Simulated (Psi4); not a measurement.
# C4H8 (SMILES C/C=C\C): r2SCAN/6-31G(d) (spherical functions)

What is the vertical ionisation energy of C4H8 at r2SCAN/6-31G* (spherical functions)? 

The calculation is run with Psi4 1.11.

2 further runs of the same task are left out: 2 set aside as unsound or not needed. Runs told in other sessions of the task aren't counted.

**The experiment to reproduce.**

From NIST CCCBDB, for the gas: dipole moment 0.26 D.

How close the calculation comes is told below.

## (1) Starting point

The species is C4H8 (12 atoms), meant as a singlet with charge 0. SMILES: `C/C=C\C`. Geometry: relaxed at PBE0-D4/def2-TZVP.

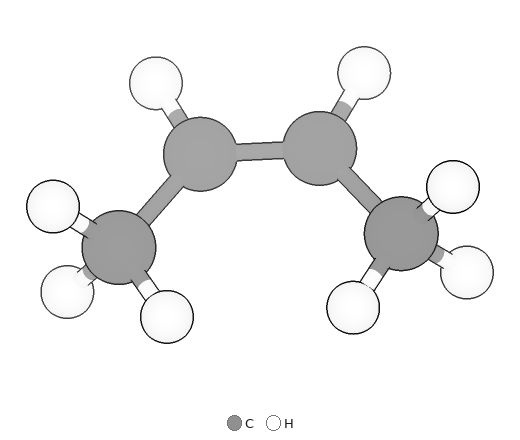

Viewed from a chosen angle; carbon grey, hydrogen white.

## (2) Energy and gradient at r2SCAN/6-31G(d) (spherical functions)

The input, c4h8.in:

```
memory 2200 MB

molecule system {
  0 1
  C     -1.021990     1.259800    -0.102080
  C     -0.674530     0.097590     0.764880
  C      0.275700    -0.810920     0.562050
  C      1.227960    -0.891580    -0.582400
  H     -2.064420     1.199680    -0.431230
  H     -0.924520     2.199130     0.451770
  H     -0.394570     1.329310    -0.990670
  H     -1.277230    -0.006670     1.664540
  H      0.382190    -1.593540     1.310170
  H      1.119850    -1.844880    -1.109860
  H      1.088360    -0.090460    -1.308280
  H      2.263210    -0.847470    -0.228900
  units angstrom
  symmetry c1
}

set {
  basis 6-31G*
  puream true
  e_convergence 1e-09
  d_convergence 1e-08
  scf_type pk
  dft_radial_points 99
  dft_spherical_points 590
}

energy_value, wavefunction = gradient('r2scan', return_wfn=True)
oeprop(wavefunction, 'MULLIKEN_CHARGES', 'WIBERG_LOWDIN_INDICES', 'MAYER_INDICES')
print_variables()
```

Launch:

```
psi4 c4h8.in c4h8.out -n 1
```

c4h8.out, shortened:

```text
[...]
  Running in c1 symmetry.
[...]
  Nuclear repulsion =  117.996749127981772
[...]
  Multiplicity = 1
[...]
  Nalpha       = 16
  Nbeta        = 16
[...]
    Number of basis functions: 72
[...]
   @RKS iter   1:  -156.71730946839654   -2.33990e-01   1.15451e-02 ADIIS/DIIS
[...]
   @RKS iter  11:  -157.10559680563432   -3.41061e-12   2.08882e-09 DIIS
[...]
    Orbital Energies [Eh]
    ---------------------
    Doubly Occupied:
       1A    -10.031128     2A    -10.030450     3A    -10.027518
       4A    -10.027498     5A     -0.757803     6A     -0.686329
       7A     -0.616776     8A     -0.488539     9A     -0.440805
      10A     -0.381907    11A     -0.377188    12A     -0.366206
      13A     -0.348603    14A     -0.323293    15A     -0.295132
      16A     -0.209834
[...]
  @RKS Final Energy:  -157.10559680563432
   => Energetics <=
    Nuclear Repulsion Energy =            117.9967491279817722
    One-Electron Energy =                -443.2947007224669278
    Two-Electron Energy =                 192.7841413978969172
    DFT Exchange-Correlation Energy =     -24.5917866090461068
    Empirical Dispersion Energy =           0.0000000000000000
    VV10 Nonlocal Energy =                  0.0000000000000000
    Total Energy =                       -157.1055968056343204
[...]
 Multipole Moments:
 ------------------------------------------------------------------------------------
     Multipole            Electronic (a.u.)      Nuclear  (a.u.)        Total (a.u.)
 ------------------------------------------------------------------------------------
 L = 1.  Multiply by 2.5417464519 to convert [e a0] to [Debye]
 Dipole X            :         -0.4446092            0.4644041            0.0197950
 Dipole Y            :         -0.7953793            0.8309975            0.0356182
 Dipole Z            :          1.4801813           -1.5469917           -0.0668104
 Magnitude           :                                                    0.0782568
[...]
  -Total Gradient:
     Atom            X                  Y                   Z
    ------   -----------------  -----------------  -----------------
       1        0.000516839295    -0.000929575074     0.000343566288
       2        0.006019232115    -0.004969599117    -0.002162773765
       3       -0.005426862490     0.006014852759     0.000290129341
       4       -0.000840815713     0.000366496895     0.000660935836
       5        0.003042572217    -0.000198443725     0.001097231438
       6       -0.000097826868    -0.002949727676    -0.001332507342
       7       -0.001597967405    -0.000315860981     0.002433184610
       8        0.002147138325    -0.000234169788    -0.002519784607
       9       -0.000831449634     0.002590755795    -0.001895157802
      10       -0.000024446324     0.002706312829     0.001738184987
      11        0.000247193146    -0.002064148028     0.002016919831
      12       -0.003153866271    -0.000017375979    -0.000668926582
[...]
  Mulliken Charges: (a.u.)
   Center  Symbol    Alpha    Beta     Spin     Total
       1     C     3.28759  3.28759  0.00000 -0.57517
       2     C     3.06091  3.06091  0.00000 -0.12182
       3     C     3.06091  3.06091  0.00000 -0.12181
       4     C     3.28758  3.28758  0.00000 -0.57516
       5     H     0.40786  0.40786  0.00000  0.18427
       6     H     0.40789  0.40789  0.00000  0.18422
       7     H     0.40991  0.40991  0.00000  0.18018
       8     H     0.42584  0.42584  0.00000  0.14832
       9     H     0.42584  0.42584  0.00000  0.14832
      10     H     0.40787  0.40787  0.00000  0.18425
      11     H     0.40992  0.40992  0.00000  0.18017
[...]
```

Wall time 71 s (1 thread of Intel Xeon Platinum 8259CL at 2.50GHz (Skylake/Cascade Lake), shared host); peak memory 1.3 GiB.

## (3) The doublet cation

The input, c4h8.xyz:

```xyz
12
C4H8
C     -1.021990     1.259800    -0.102080
C     -0.674530     0.097590     0.764880
C      0.275700    -0.810920     0.562050
C      1.227960    -0.891580    -0.582400
H     -2.064420     1.199680    -0.431230
H     -0.924520     2.199130     0.451770
H     -0.394570     1.329310    -0.990670
H     -1.277230    -0.006670     1.664540
H      0.382190    -1.593540     1.310170
H      1.119850    -1.844880    -1.109860
H      1.088360    -0.090460    -1.308280
H      2.263210    -0.847470    -0.228900
```

The input, job.py:

```python
import psi4

psi4.set_memory('2200 MB')
psi4.set_num_threads(1)
psi4.core.set_output_file('run.log', False)

with open('c4h8.xyz') as f:
    atoms = ''.join(f.readlines()[2:])
m = psi4.geometry('1 2\n' + atoms + 'symmetry c1')

options = {'basis': '6-31G*', 'reference': 'uks', 'puream': True, 'e_convergence': 1e-09, 'd_convergence': 1e-08, 'scf_type': 'pk', 'dft_radial_points': 99, 'dft_spherical_points': 590, 'maxiter': 100}
psi4.set_options(options)

result, w = psi4.gradient('r2scan', return_wfn=True)
psi4.oeprop(w, 'QUADRUPOLE', 'WIBERG_LOWDIN_INDICES', 'DIPOLE')
print('gradient / Eh bohr^-1')
print(result.np.round(6))
print(f'energy = {w.energy():.10f} Eh')
```

Launch:

```
python job.py
```

run.log, shortened:

```text
[...]
  Running in c1 symmetry.
[...]
  Nuclear repulsion =  117.996749127981772
[...]
  Multiplicity = 2
[...]
  Nalpha       = 16
  Nbeta        = 15
[...]
    Number of basis functions: 72
[...]
   @UKS iter   1:  -156.55495535937337   -7.16357e-02   9.10864e-03 ADIIS/DIIS
[...]
   @UKS iter  13:  -156.78050411876950   -1.27898e-12   2.62296e-09 DIIS
[...]
   @S^2 Observed:                7.539826272E-01
[...]
  @UKS Final Energy:  -156.78050411876950
   => Energetics <=
    Nuclear Repulsion Energy =            117.9967491279817722
    One-Electron Energy =                -435.3247250664772423
    Two-Electron Energy =                 184.8266751856946826
    DFT Exchange-Correlation Energy =     -24.2792033659687227
    Empirical Dispersion Energy =           0.0000000000000000
    VV10 Nonlocal Energy =                  0.0000000000000000
    Total Energy =                       -156.7805041187694997
  UHF NO Occupations:
  HONO-2 :   14  A 1.9994973
  HONO-1 :   15  A 1.9994281
[...]
  -Total Gradient:
     Atom            X                  Y                   Z
    ------   -----------------  -----------------  -----------------
       1       -0.018298893425     0.019049246910     0.001923422981
       2        0.073074201104    -0.079609274277    -0.004518498958
       3       -0.080148004393     0.066933531760     0.028199278195
       4        0.019425394173    -0.016947758859    -0.006059263494
       5        0.007765974494    -0.000399448217    -0.003630172665
       6        0.003901315808    -0.003786783964    -0.006635770425
       7       -0.000700558080    -0.000336159305     0.001334742133
       8        0.002291469783     0.000026833150    -0.003005332763
       9       -0.000683501974     0.002851372998    -0.002379427890
      10       -0.001359296585     0.008280268643    -0.001715511880
      11       -0.000043016233    -0.000971784811     0.001159282995
      12       -0.005221501683     0.004916309351    -0.004684311687
[...]
```

On the terminal:

```text
gradient / Eh bohr^-1
[[-1.8299e-02  1.9049e-02  1.9230e-03]
 [ 7.3074e-02 -7.9609e-02 -4.5180e-03]
 [-8.0148e-02  6.6934e-02  2.8199e-02]
 [ 1.9425e-02 -1.6948e-02 -6.0590e-03]
 [ 7.7660e-03 -3.9900e-04 -3.6300e-03]
 [ 3.9010e-03 -3.7870e-03 -6.6360e-03]
 [-7.0100e-04 -3.3600e-04  1.3350e-03]
 [ 2.2910e-03  2.7000e-05 -3.0050e-03]
 [-6.8400e-04  2.8510e-03 -2.3790e-03]
 [-1.3590e-03  8.2800e-03 -1.7160e-03]
 [-4.3000e-05 -9.7200e-04  1.1590e-03]
 [-5.2220e-03  4.9160e-03 -4.6840e-03]]
energy = -156.7805041188 Eh
```

Run time: 2 min. Hardware: 1 thread of Intel Xeon Platinum 8259CL at 2.50GHz (Skylake/Cascade Lake), shared host; peak memory 1.3 GiB.

## (4) Outcome

Level: r2SCAN/6-31G* (spherical functions).

| quantity | value |
| --- | --- |
| singlet C4H8: total energy | -157.10560 Eh |
| singlet C4H8: dipole moment | 0.20 D |
| singlet C4H8: HOMO energy | -5.71 eV |
| singlet C4H8: LUMO energy | 0.39 eV |
| singlet C4H8: HOMO–LUMO gap | 6.10 eV |
| singlet C4H8: largest force on an atom | 0.417 eV/Å |
| doublet cation: total energy | -156.78050 Eh |
| doublet cation: HOMO energy (highest over α and β) | -13.76 eV |
| doublet cation: LUMO energy (lowest over α and β) | -11.87 eV |
| doublet cation: ⟨S²⟩ | 0.754 |
| doublet cation: largest force on an atom | 5.562 eV/Å |
| vertical ionisation energy (to the doublet cation) | 8.846 eV |

**Reading.** Removing an electron at fixed nuclei costs 8.85 eV (854 kJ/mol). The largest force (singlet C4H8) is 0.42 eV/Å: the shape isn't a stationary point for this species at this level. −ε(HOMO) before ionisation, 5.71 eV, is 3.14 eV below this ionisation energy. Mulliken charges (singlet C4H8) run from -0.58 on C1 to +0.18 on H5; they depend strongly on the basis. At r2SCAN/6-31G*: The measured dipole moment is 0.26 D (NIST CCCBDB); the computed value is 0.06 D (23 %) too low.
